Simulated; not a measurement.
The calculation's input:

```
crystal:
  lattice:
    - [6.5699959905, 0.0, 0.0]
    - [0.0, 6.5699959905, 0.0]
    - [0.0, 0.0, 21.909922904]
  atoms:
    - { symbol: Ta, position: [0.25, 0.25, 0.1825656812] }
    - { symbol: Ta, position: [0.25, 0.75, 0.1825656812] }
    - { symbol: Ta, position: [0.75, 0.25, 0.1825656812] }
    - { symbol: Ta, position: [0.75, 0.75, 0.1825656812] }
    - { symbol: Ta, position: [0.0, 0.0, 0.2575316683] }
    - { symbol: Ta, position: [0.0, 0.5, 0.2575316683] }
    - { symbol: Ta, position: [0.5, 0.0, 0.2575316683] }
    - { symbol: Ta, position: [0.5, 0.5, 0.2575316683] }
    - { symbol: Ta, position: [0.25, 0.25, 0.3326484497] }
    - { symbol: Ta, position: [0.25, 0.75, 0.3326484497] }
    - { symbol: Ta, position: [0.75, 0.25, 0.3326484497] }
    - { symbol: Ta, position: [0.75, 0.75, 0.3326484497] }
    - { symbol: Ta, position: [0.0, 0.0, 0.4020973941] }
    - { symbol: Ta, position: [0.0, 0.5, 0.4020973941] }
    - { symbol: Ta, position: [0.5, 0.0, 0.4020973941] }
    - { symbol: Ta, position: [0.5, 0.5, 0.4020973941] }
    - { symbol: Cu, position: [0.0, 0.125, 0.5025085187] }
basis:
  ecutwfc: 420
kpoints:
  mp_grid: { grid: [4, 4, 1] }
hamiltonian:
  xc: pbe
  pseudopotentials: { kind: paw, paw: { folder: soft_1 } }
  dispersion: d3bj
scf:
  occupations: { method: gaussian, width: 0.1 }
output:
  forces: true
  eigenvalues: true
  write_density: true
  write_potential: true
  elf: true
  volumetric_format: npy
efield:
  axis: 3
  dipole_correction: true
  ramp_width: 0.04
```

Command:

```sh
dft run input.yaml --threads 4 --pin off --max-ram 12288MiB --backend cpu --events-out ev --progress --plain --runs-dir out
```

A point of a scan over the structure, not its minimum; not relaxed (largest force 1.1 eV/Å); computed without spin polarisation; PAW files of the earlier set (soft_1).

The calculation used DFT PBE+D3(BJ), scalar-relativistic, plane waves, PAW.

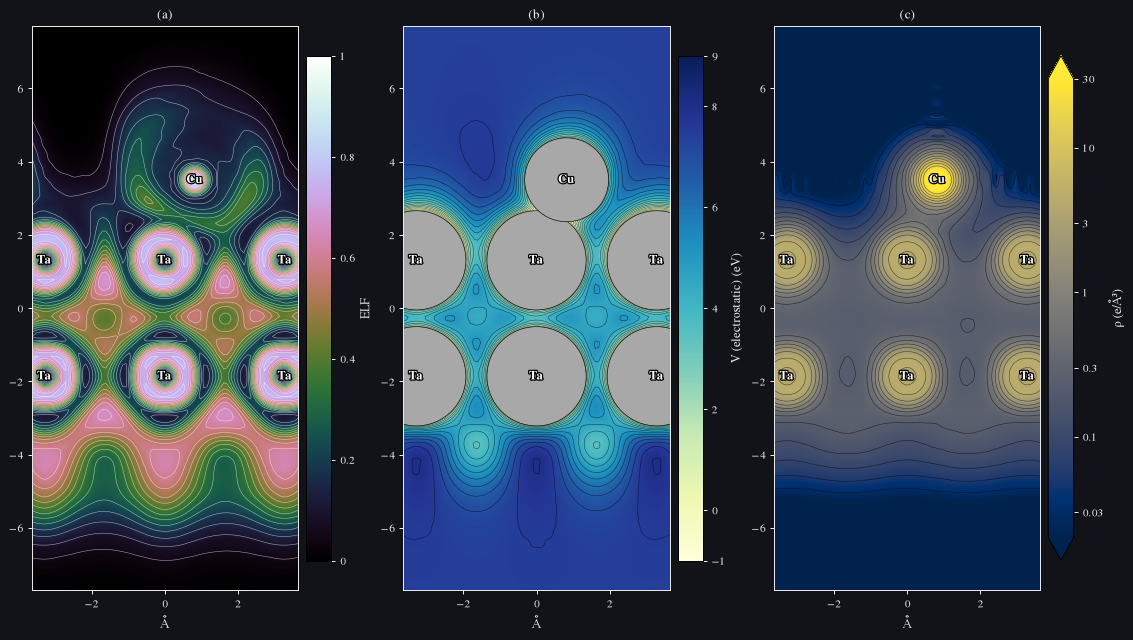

Ta$_{16}$Cu (slab). (a) ELF; (b) electrostatic potential (local pseudopotential plus Hartree) felt by an electron; (c) valence pseudo-density on the (100) plane of the calculation cell, a cut from vacuum to vacuum. Grey discs cover the atomic cores in the potential map.

In a PAW calculation such maps are meaningful between the atoms, not at the nuclei.

Q: Describe what can be read from this map.

A:
- The plane passes through Ta and Cu nuclei.
- Ta–Cu (2.35 Å): ρ at the midpoint is about 0.55 e/Å³; the ELF is about 0.30 at the midpoint (no localised pair shows between them).
- The density dies away to nearly zero in the vacuum.
- The features right at Ta and Cu lie inside the PAW spheres, where the map follows smoothed inner orbitals and isn't to be read closely.

Q: Metal or insulator at this level of theory?

A: It is metallic or semimetallic at this level of theory: no gap opens.

Timing: the PBE+D3(BJ) single point behind this (17 atoms in its input) took 72 s of wall time on 4 threads of Arm Neoverse V1, with a peak memory of 2.8 GiB. The host was shared with other jobs. The program was a development build.
